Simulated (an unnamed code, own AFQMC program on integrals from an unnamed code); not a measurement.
# BGe (doublet): AFQMC on the coupled-cluster ladder at distance Ge1–B2 = 6.736 Å, 6-31G, part 3 of 3

unnamed code, Gaussian basis, and an in-house AFQMC program on its integrals; all values are calculated; 6-31G, frozen cores. The steps go on from the part before.

## 17. Free-projection AFQMC, CISD trial on UHF (settings varied)

It reads the integrals that the CCSD(T) run on this determinant wrote.

Launch:

```
afqmc ham --method free --trial cisd --walkers 2 --time-step 0.05 --max-blocks 30 --target-error 0.00128 --factor-cut 1e-05 --seed 7357 --times 0.0,0.2,0.4,0.8,1.2 --taylor-order 10
```

Output:

```text
orbitals 23  electrons 4 3  factors 123 of 376
reference energy -2099.50888268 Eh
CCSD correlation -0.06648700 Eh in 13 cycles, weight of the determinant in the CISD state 0.9198
repeat  energy at the last time / Eh  error
    10  -2099.576439  0.000628
    20  -2099.576388  0.000411
    30  -2099.576412  0.000322
time / (1/Eh)  energy / Eh  error  mean overlap
  0.00  -2099.575479  0.000254  1.0846
  0.20  -2099.575706  0.000246  1.0741
  0.40  -2099.576277  0.000294  1.0436
  0.80  -2099.576423  0.000366  0.9934
  1.20  -2099.576412  0.000322  0.9506
energy -2099.576412 +/- 0.000322 Eh
```

Energy -57132.3847 ± 0.0088 eV. Caveats: remainder of the start not in the error; start is not spin pure.

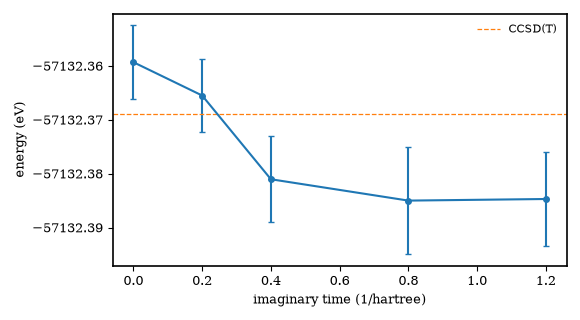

Energy against projection time, with error bars.

## 18. Full CI in the symmetry of the determinant

in.yaml

```yaml
crystal:
  periodic: [false, false, false]
  atoms:
    - {symbol: Ge, position_ang: [0.000000, 0.000000, 0.000000]}
    - {symbol: B, position_ang: [0.000000, 0.000000, 6.736000]}
basis:
  gaussian: {orbitals: 6-31G, occupation: {up: {"A1": 11, "A2": 1, "B1": 4, "B2": 3}, down: {"A1": 11, "A2": 1, "B1": 3, "B2": 3}}}
magnetization: {spin_polarized: false, initial_magnetization: 1}
correlation: {method: fci, electrons: outside_noble_gas}
```

Launch:

```
dft run in.yaml --threads 1 --pin off --events-out ev --progress --plain --max-ram 16896MiB --backend cuda --devices 0, --max-vram 18GiB
```

Output (excerpt; [...] marks lines left out):

```text
Functional definition: HF
  name "HF"
  cite "Fock, Z. Phys. 61, 126 (1930) doi:10.1007/BF01340294"
  parent pbe
[...]
580 factors; integrals over basis functions are off by at most 5.4e-8 eV
[...]
mean field -57126.30302477 eV, -2099.3529145615 hartree, gradient 2.2e-6 eV, S^2 0.750000; 0 other end points of the search recorded, 0 dependent functions left out
[...]
unrestricted determinant -57130.02525725 eV, -2099.4897040820 hartree, S^2 1.7507
15 core orbitals not correlated: weight in the atoms' cores, before any rotation towards them, 1.000 or more for the frozen orbitals, at most 0.000 for the correlated occupied ones
reference -57126.30302477 eV, -2099.3529145615 hartree; 4, 3 occupied and 19, 20 virtual orbitals, 580 factors
state -57132.36827566 eV, -2099.5758084204 hartree
Total energy: -57132.36827566 eV, -2099.5758084204 hartree
```

It took 7 s on 1 × NVIDIA H100 80GB HBM3 with 1 thread of AMD EPYC 7R13 (Zen 3), shared host; peak host memory 1.6 GiB.

From the report: 3,920,660 determinants, symmetry B1.

## 19. Full CI

in.yaml

```yaml
hamiltonian:
  integrals:
    folder: ../ham
correlation: {method: fci}
```

Launched as before.

Output:

```text
Functional definition: HF
  name "HF"
  cite "Fock, Z. Phys. 61, 126 (1930) doi:10.1007/BF01340294"
  parent pbe
  exchange = exact_x
  correlation = 0
reference -57126.30303100 eV, -2099.3529147902 hartree; 4, 3 occupied and 19, 20 virtual orbitals, 376 factors
state -57132.37222720 eV, -2099.5759536369 hartree
Total energy: -57132.37222720 eV, -2099.5759536369 hartree
```

It took 9.5 s on 1 × NVIDIA H100 80GB HBM3 with 1 thread of AMD EPYC 7R13 (Zen 3), shared host; peak host memory 1.6 GiB.

From the report: 3,919,700 determinants.

## 20. CCSDTQ on ROHF

in.yaml

```yaml
crystal:
  periodic: [false, false, false]
  atoms:
    - {symbol: Ge, position_ang: [0.000000, 0.000000, 0.000000]}
    - {symbol: B, position_ang: [0.000000, 0.000000, 6.736000]}
basis:
  gaussian: {orbitals: 6-31G}
magnetization: {spin_polarized: false, initial_magnetization: 1}
correlation: {method: ccsdtq, electrons: outside_noble_gas}
```

Launched as before.

Output:

```text
Functional definition: HF
  name "HF"
  cite "Fock, Z. Phys. 61, 126 (1930) doi:10.1007/BF01340294"
  parent pbe
  exchange = exact_x
  correlation = 0
580 factors; integrals over basis functions are off by at most 5.4e-8 eV
mean field evaluation 1: about -57123.2557 eV, gradient 1.0e1 eV
mean field evaluation 2: about -57123.2557 eV, gradient 1.0e1 eV
mean field evaluation 4: about -57120.1085 eV, gradient 1.7e1 eV
mean field evaluation 8: about -57128.9204 eV, gradient 2.6e0 eV
mean field evaluation 16: about -57128.9744 eV, gradient 3.4e-5 eV
mean field evaluation 32: about -57128.9794 eV, gradient 2.6e-2 eV
mean field evaluation 64: about -57123.3511 eV, gradient 1.0e1 eV
mean field evaluation 96: about -57128.9799 eV, gradient 4.3e-1 eV
mean field evaluation 128: about -57128.5005 eV, gradient 5.7e0 eV
mean field evaluation 160: about -57128.9763 eV, gradient 3.6e-2 eV
mean field evaluation 192: about -57128.9722 eV, gradient 4.3e-1 eV
mean field evaluation 224: about -57128.9725 eV, gradient 1.7e-1 eV
mean field evaluation 256: about -57128.9794 eV, gradient 6.1e-3 eV
mean field evaluation 288: about -57128.9790 eV, gradient 3.0e-1 eV
mean field evaluation 320: about -57128.9722 eV, gradient 7.4e-7 eV
mean field evaluation 352: about -57128.9807 eV, gradient 3.7e-1 eV
mean field evaluation 384: about -57128.9713 eV, gradient 3.5e-1 eV
mean field evaluation 416: about -57128.9724 eV, gradient 1.3e-2 eV
mean field evaluation 448: about -57128.9769 eV, gradient 6.7e-1 eV
mean field evaluation 480: about -57128.9802 eV, gradient 3.8e-4 eV
mean field evaluation 512: about -57128.9744 eV, gradient 1.4e-2 eV
mean field evaluation 544: about -57128.9671 eV, gradient 7.3e-2 eV
mean field evaluation 576: about -57123.7798 eV, gradient 3.7e0 eV
mean field evaluation 608: about -57122.3086 eV, gradient 2.4e-2 eV
mean field evaluation 640: about -57122.2963 eV, gradient 6.5e-1 eV
mean field evaluation 672: about -57122.2961 eV, gradient 1.2e-3 eV
mean field evaluation 704: about -57122.2812 eV, gradient 6.0e-2 eV
mean field evaluation 736: about -57127.9840 eV, gradient 9.8e0 eV
mean field evaluation 768: about -57128.9802 eV, gradient 1.8e-2 eV
mean field evaluation 800: about -57128.9672 eV, gradient 2.0e-3 eV
mean field evaluation 832: about -57128.4567 eV, gradient 8.1e0 eV
mean field evaluation 864: about -57128.9801 eV, gradient 7.0e-2 eV
mean field evaluation 896: about -57128.9682 eV, gradient 3.8e-1 eV
mean field evaluation 928: about -57128.9744 eV, gradient 2.1e-4 eV
mean field -57128.98020267 eV, -2099.4512990345 hartree, gradient 7.3e-7 eV, S^2 0.750000; 21 other end points of the search recorded, 0 dependent functions left out
[... 20 lines left out ...]
determinant -57128.98020267 eV, -2099.4512990345 hartree, with singles and doubles -57131.18488025 eV, -2099.5323194414 hartree
determinant -57128.98008396 eV, -2099.4512946719 hartree, with singles and doubles -57131.18333563 eV, -2099.5322626775 hartree
determinant -57128.97436356 eV, -2099.4510844511 hartree, with singles and doubles -57131.17506000 eV, -2099.5319585536 hartree
determinant -57128.97220526 eV, -2099.4510051350 hartree, with singles and doubles -57131.22253246 eV, -2099.5337031344 hartree
determinant -57128.96722332 eV, -2099.4508220521 hartree, with singles and doubles -57131.21873028 eV, -2099.5335634070 hartree
determinant -57126.30302477 eV, -2099.3529145615 hartree, with singles and doubles -57131.09998876 eV, -2099.5291997366 hartree
determinant -57128.98020267 eV, -2099.4512990345 hartree, with singles and doubles -57131.23292987 eV, -2099.5340852322 hartree
determinant -57128.98008396 eV, -2099.4512946719 hartree, with singles and doubles -57131.23587609 eV, -2099.5341935040 hartree
determinant -57128.97436356 eV, -2099.4510844511 hartree, with singles and doubles -57131.22807562 eV, -2099.5339068417 hartree
determinant -57128.97220526 eV, -2099.4510051350 hartree, with singles and doubles -57131.22637692 eV, -2099.5338444156 hartree
determinant -57128.96722332 eV, -2099.4508220521 hartree, with singles and doubles -57131.22262759 eV, -2099.5337066303 hartree
determinant -57126.30302477 eV, -2099.3529145615 hartree, with singles and doubles -57131.09456850 eV, -2099.5290005458 hartree
determinant -57128.98020267 eV, -2099.4512990345 hartree, with singles and doubles -57131.25904980 eV, -2099.5350451219 hartree
determinant -57128.98008396 eV, -2099.4512946719 hartree, with singles and doubles -57131.25870333 eV, -2099.5350323893 hartree
determinant -57128.97436356 eV, -2099.4510844511 hartree, with singles and doubles -57131.25448465 eV, -2099.5348773556 hartree
determinant -57128.97220526 eV, -2099.4510051350 hartree, with singles and doubles -57131.25288113 eV, -2099.5348184274 hartree
determinant -57128.96722332 eV, -2099.4508220521 hartree, with singles and doubles -57131.24937518 eV, -2099.5346895863 hartree
determinant -57126.30302477 eV, -2099.3529145615 hartree, with singles and doubles -57132.35176061 eV, -2099.5752015035 hartree
determinant -57125.96239508 eV, -2099.3403966513 hartree, with singles and doubles -57131.06760228 eV, -2099.5280095554 hartree
determinant -57125.96239508 eV, -2099.3403966513 hartree, with singles and doubles -57132.34861396 eV, -2099.5750858662 hartree
unrestricted determinant -57130.54714359 eV, -2099.5088830514 hartree, S^2 1.7508
15 core orbitals not correlated: weight in the atoms' cores, before any rotation towards them, 1.000 or more for the frozen orbitals, at most 0.000 for the correlated occupied ones
[... 1 line left out ...]
second order -4.78010902 eV of doubles, -0.01808632 eV of singles
[... 299 lines left out ...]
the amplitudes didn't converge, or were refused; trying again from first-order amplitudes
[... 299 lines left out ...]
Error: not converged in 300 cycles: update norm 3.319e-5, energy change -2.352e-6 eV, smallest ratio of the change in the update to the step in singles and doubles: 9.9e-5
```

Wall time 1.9 min (1 × NVIDIA H100 80GB HBM3 with 1 thread of AMD EPYC 7R13 (Zen 3), shared host); peak host memory 1.6 GiB.

The run did not converge; it gives no energy for the table.

## 21. Phaseless AFQMC, CISD trial on ROHF

It reads the integrals that the CCSD(T) run on this determinant wrote.

Launch:

```
afqmc ham --method phaseless --trial cisd --walkers 4000 --populations 20 --least-time 60 --time-step 0.005 --steps-per-block 50 --equilibration-blocks 40 --max-blocks 4000 --target-error 0.00032 --factor-cut 1e-05 --start spin_pure --seed 6058 --release-times 0.24,0.51,0.99,1.62,2.4 --release-step 0.03 --release-every 3 --taylor-order 6
```

Output:

```text
orbitals 23  electrons 4 3  factors 123 of 376
reference energy -2099.35291479 Eh
CCSD correlation -0.22228406 Eh in 44 cycles, weight of the determinant in the CISD state 0.2393
energy of the start -2099.575255 Eh
 block  time / (1/Eh)  mean weight  energy / Eh
     1     0.250  0.9999  -2099.570846
     2     0.500  0.9999  -2099.568538
     3     0.750  0.9999  -2099.567226
     4     1.000  1.0000  -2099.566811
     5     1.250  0.9999  -2099.566850
     6     1.500  0.9999  -2099.566907
     7     1.750  0.9999  -2099.567250
     8     2.000  0.9998  -2099.567356
     9     2.250  0.9999  -2099.567679
    10     2.500  1.0000  -2099.568513
    11     2.750  0.9999  -2099.569340
    13     3.250  1.0000  -2099.569822
    15     3.750  1.0000  -2099.568012
    17     4.250  1.0000  -2099.572352
    19     4.750  1.0000  -2099.571793
    21     5.250  0.9999  -2099.572069
    23     5.750  1.0000  -2099.573089
    25     6.250  1.0000  -2099.571658
    27     6.750  0.9999  -2099.571394
    29     7.250  0.9997  -2099.573060
    31     7.750  1.0000  -2099.575045
    33     8.250  0.9998  -2099.575138
    35     8.750  1.0001  -2099.573857
    37     9.250  1.0001  -2099.574188
    39     9.750  1.0001  -2099.572360
    41    10.250  0.9999  -2099.573136
    43    10.750  1.0002  -2099.573898
    45    11.250  1.0000  -2099.572732
    47    11.750  1.0003  -2099.572583
    49    12.250  1.0000  -2099.573357
    51    12.750  1.0001  -2099.574009
    53    13.250  1.0001  -2099.574387
    55    13.750  1.0001  -2099.571218
    57    14.250  0.9999  -2099.572329
    59    14.750  1.0002  -2099.573537
    61    15.250  1.0001  -2099.573432
    63    15.750  0.9998  -2099.571920
    65    16.250  1.0000  -2099.572363
    67    16.750  1.0000  -2099.570815
    69    17.250  0.9999  -2099.571456
    71    17.750  1.0001  -2099.572439
    73    18.250  1.0000  -2099.571702
    75    18.750  1.0001  -2099.571695
    77    19.250  0.9999  -2099.568442
    79    19.750  0.9999  -2099.569949
    81    20.250  1.0000  -2099.570920
    83    20.750  0.9999  -2099.569870
    85    21.250  0.9998  -2099.572606
    87    21.750  1.0001  -2099.571669
    89    22.250  0.9998  -2099.572432
error from the spread of 20 populations
released: time / (1/Eh)  energy / Eh  error  mean overlap
  0.24  -2099.572469  0.000324  0.9998
  0.51  -2099.572894  0.000367  0.9991
  0.99  -2099.573659  0.000253  0.9997
  1.62  -2099.574065  0.000296  0.9970
  2.40  -2099.574329  0.000482  0.9954
energy -2099.571932 +/- 0.000311 Eh
```

Energy -57132.2628 ± 0.0085 eV. Caveats: constraint bias not in the error; no end.

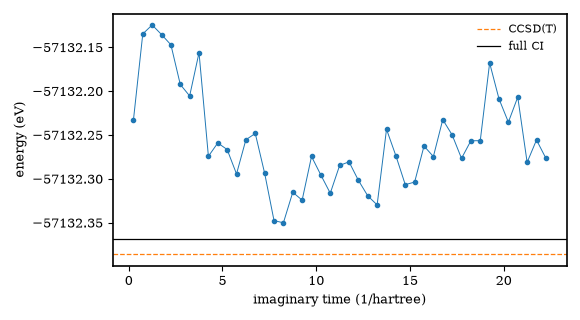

Block energies along the walk.

## 22. Phaseless AFQMC, single-determinant trial on ROHF

It reads the integrals that the CCSD(T) run on this determinant wrote.

Launch:

```
afqmc ham --method phaseless --trial hf --walkers 4000 --populations 20 --least-time 40 --time-step 0.005 --steps-per-block 20 --equilibration-blocks 160 --max-blocks 4000 --target-error 0.0016 --factor-cut 1e-05 --start spin_pure --seed 7510 --taylor-order 6
```

Output:

```text
orbitals 23  electrons 4 3  factors 123 of 376
reference energy -2099.35291479 Eh
CCSD correlation -0.22228406 Eh in 44 cycles, weight of the determinant in the CISD state 0.2393
energy of the start -2099.352896 Eh
 block  time / (1/Eh)  mean weight  energy / Eh
     1     0.100  1.0002  -2099.363287
     2     0.200  1.0002  -2099.372470
     3     0.300  1.0004  -2099.380299
     4     0.400  1.0004  -2099.387599
     5     0.500  1.0006  -2099.394720
     6     0.600  1.0004  -2099.401219
     7     0.700  1.0004  -2099.407038
     8     0.800  1.0001  -2099.412202
     9     0.900  1.0003  -2099.417199
    10     1.000  1.0003  -2099.422830
    13     1.300  1.0002  -2099.433466
    19     1.900  1.0001  -2099.448595
    25     2.500  1.0002  -2099.462373
    31     3.100  1.0001  -2099.474220
    37     3.700  1.0001  -2099.488006
    43     4.300  0.9999  -2099.494864
    49     4.900  0.9999  -2099.493815
    55     5.500  0.9998  -2099.492790
    61     6.100  0.9999  -2099.498222
    67     6.700  1.0001  -2099.503944
    73     7.300  1.0002  -2099.504715
    79     7.900  0.9998  -2099.497512
    85     8.500  0.9999  -2099.493627
    91     9.100  1.0001  -2099.496658
    97     9.700  1.0000  -2099.501624
   103    10.300  1.0001  -2099.507666
   109    10.900  0.9996  -2099.498182
   115    11.500  0.9999  -2099.492110
   121    12.100  1.0002  -2099.497673
   127    12.700  0.9999  -2099.494182
   133    13.300  0.9997  -2099.489527
   139    13.900  0.9999  -2099.493271
   145    14.500  0.9999  -2099.491986
   151    15.100  1.0000  -2099.500981
   157    15.700  1.0002  -2099.497325
   163    16.300  1.0002  -2099.492329
   169    16.900  1.0000  -2099.493527
   175    17.500  1.0002  -2099.493900
   181    18.100  1.0001  -2099.496782
   187    18.700  0.9999  -2099.496107
   193    19.300  1.0001  -2099.499461
   199    19.900  1.0000  -2099.502010
   205    20.500  0.9998  -2099.491476
   211    21.100  1.0000  -2099.504713
   217    21.700  0.9999  -2099.499138
   223    22.300  0.9997  -2099.496659
   229    22.900  1.0001  -2099.496368
   235    23.500  0.9997  -2099.487103
   241    24.100  0.9999  -2099.487353
   247    24.700  1.0001  -2099.485756
error from the spread of 20 populations
energy -2099.494890 +/- 0.001503 Eh
```

Hardware: 1 × NVIDIA H100 80GB HBM3 with 2 threads of AMD EPYC 7R13 (Zen 3), shared host.

Energy -57130.1664 ± 0.0409 eV. Caveats: constraint bias not in the error; no end.

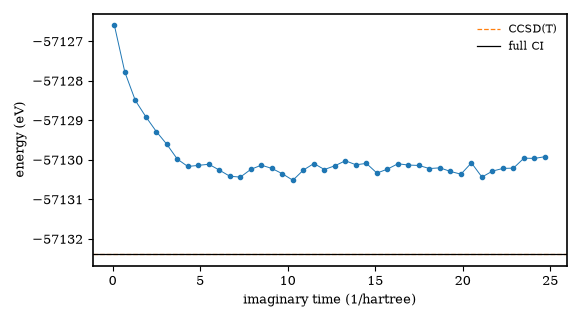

Block energies along the walk.

## 23. Phaseless AFQMC, CISD trial on ROHF (settings varied)

It reads the integrals that the CCSD(T) run on this determinant wrote.

Launch:

```
afqmc ham --method phaseless --trial cisd --walkers 10 --populations 1 --least-time 40 --time-step 0.01 --steps-per-block 50 --equilibration-blocks 12 --max-blocks 120 --target-error 0.00128 --factor-cut 1e-05 --start spin_pure --seed 9180 --taylor-order 6
```

Output:

```text
orbitals 23  electrons 4 3  factors 123 of 376
reference energy -2099.35291479 Eh
CCSD correlation -0.22228406 Eh in 44 cycles, weight of the determinant in the CISD state 0.2393
energy of the start -2099.575255 Eh
 block  time / (1/Eh)  mean weight  energy / Eh
     1     0.500  0.9972  -2099.566870
     2     1.000  0.9979  -2099.565685
     3     1.500  0.9952  -2099.566311
     4     2.000  0.9965  -2099.561612
     5     2.500  1.0016  -2099.575389
     6     3.000  1.0057  -2099.575963
     7     3.500  0.9992  -2099.561892
     8     4.000  0.9992  -2099.563292
     9     4.500  1.0018  -2099.624219
    10     5.000  1.0032  -2099.625004
    13     6.500  0.9947  -2099.636336
    16     8.000  0.9995  -2099.574812
    19     9.500  0.9947  -2099.551770
    22    11.000  1.0038  -2099.567305
    25    12.500  0.9978  -2099.554868
    28    14.000  0.9957  -2099.555934
    31    15.500  1.0032  -2099.667354
    34    17.000  0.9981  -2099.557233
    37    18.500  1.0066  -2099.575386
    40    20.000  1.0125  -2099.604845
    43    21.500  0.9986  -2099.565056
    46    23.000  0.9944  -2099.588659
    49    24.500  0.9918  -2099.698839
    52    26.000  0.9987  -2099.613454
    55    27.500  1.0001  -2099.570410
    58    29.000  0.9970  -2099.585711
    61    30.500  1.0042  -2099.575419
    64    32.000  0.9998  -2099.568709
    67    33.500  1.0003  -2099.576338
    70    35.000  1.0118  -2099.585918
    73    36.500  1.0009  -2099.577194
    76    38.000  0.9995  -2099.589922
    79    39.500  0.9958  -2099.530052
    82    41.000  1.0108  -2099.600379
    85    42.500  0.9977  -2099.610332
    88    44.000  0.9991  -2099.576278
    91    45.500  0.9978  -2099.522326
    94    47.000  0.9949  -2099.579745
    97    48.500  1.0062  -2099.564813
   100    50.000  0.9975  -2099.565589
   103    51.500  1.0054  -2099.587842
   106    53.000  1.0023  -2099.559873
   109    54.500  1.0011  -2099.573196
   112    56.000  1.0032  -2099.546817
   115    57.500  1.0011  -2099.567392
   118    59.000  0.9949  -2099.622838
   121    60.500  1.0005  -2099.558832
   124    62.000  1.0065  -2099.555072
   127    63.500  1.0118  -2099.515081
   130    65.000  1.0063  -2099.547085
blocks merged  error / Eh  count
     1  0.003905  120
     2  0.004439  60
     4  0.004600  30
     8  0.004692  15
energy -2099.576067 +/- 0.004600 Eh
```

Hardware: 1 × NVIDIA H100 80GB HBM3 with 2 threads of AMD EPYC 7R13 (Zen 3), shared host.

Energy -57132.3753 ± 0.1252 eV. The run doesn't count as converged. Caveats: constraint bias not in the error; error above the target; no end.

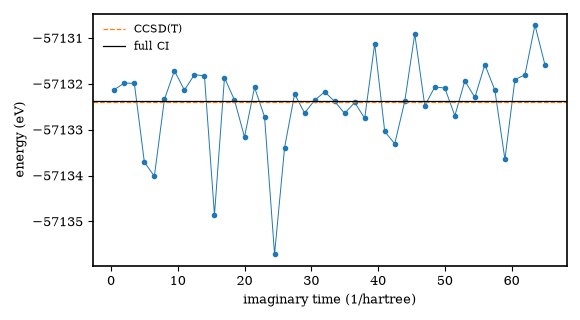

Block energies along the walk.

## 24. All levels side by side

The full CI on restricted orbitals is not used as the yardstick for these unrestricted rows.

On the UHF determinant, counted from CCSDT(Q) (a yardstick, not exact):

```csv
level,energy (eV),from CCSDT(Q) (kcal/mol),statistical error (kcal/mol)
HF,-57130.5471,+42.15,
MP2,-57131.6241,+17.32,
CCSD,-57132.3563,+0.43,
CCSD(T),-57132.3689,+0.14,
CCSDT(Q),-57132.3750,0.00,
"Phaseless AFQMC, CISD trial, step 0.005, 4000 walkers",-57132.3694,+0.13,0.02
"Phaseless AFQMC, single-determinant trial, step 0.005, 4000 walkers",-57132.2404,+3.11,0.51
"Phaseless AFQMC, CISD trial, step 0.01, 10 walkers",-57132.3680,+0.16,0.19
```

On the ROHF determinant, counted from full CI in the determinant's symmetry (exact for this spin and basis):

```csv
level,energy (eV),from full CI (kcal/mol),statistical error (kcal/mol)
HF,-57126.3030,+139.87,
MP2,-57131.1011,+29.22,
CCSD,-57132.3517,+0.38,
CCSD(T),-57132.3859,-0.41,
CCSDT(Q),-57132.3681,0.00,
full CI,-57132.3683,0.00,
"Phaseless AFQMC, CISD trial, step 0.005, 4000 walkers",-57132.2628,+2.43,0.20
"Phaseless AFQMC, single-determinant trial, step 0.005, 4000 walkers",-57130.1664,+50.78,0.94
```

The functionals' totals stand on their own zeros and serve differences with other points: PBE -57166.988 eV; r2SCAN -57175.702 eV; PBE0 -57168.901 eV; B3LYP -57178.468 eV; wB97M-V -57173.797 eV; B2PLYP -57164.973 eV.

## 25. Outcome

This closing draws on all 3 parts.

| quantity | value |
| --- | --- |
| CCSD(T) on UHF from CCSDT(Q) | +0.14 kcal/mol |
| Phaseless AFQMC, CISD trial on UHF from CCSDT(Q) | +0.13 ± 0.02 kcal/mol |
| Phaseless AFQMC, single-determinant trial on UHF from CCSDT(Q) | +3.11 ± 0.51 kcal/mol |
| CCSD(T) on ROHF from full CI | -0.41 kcal/mol |
| Phaseless AFQMC, CISD trial on ROHF from full CI | +2.43 ± 0.20 kcal/mol |
| Phaseless AFQMC, single-determinant trial on ROHF from full CI | +50.78 ± 0.94 kcal/mol |

**Reading.** On UHF the phaseless walk with the CISD trial lies +0.13 kcal/mol from CCSDT(Q), 5 times its error bar. A single-determinant trial moves the result by +2.98 kcal/mol. On ROHF the phaseless walk with the CISD trial lies +2.43 kcal/mol from full CI, 12 times its error bar: mostly the bias of the constraint. A single-determinant trial moves the result by +48.34 kcal/mol. Error bars are statistical and leave out the constraint, the time step and what remains of the start.
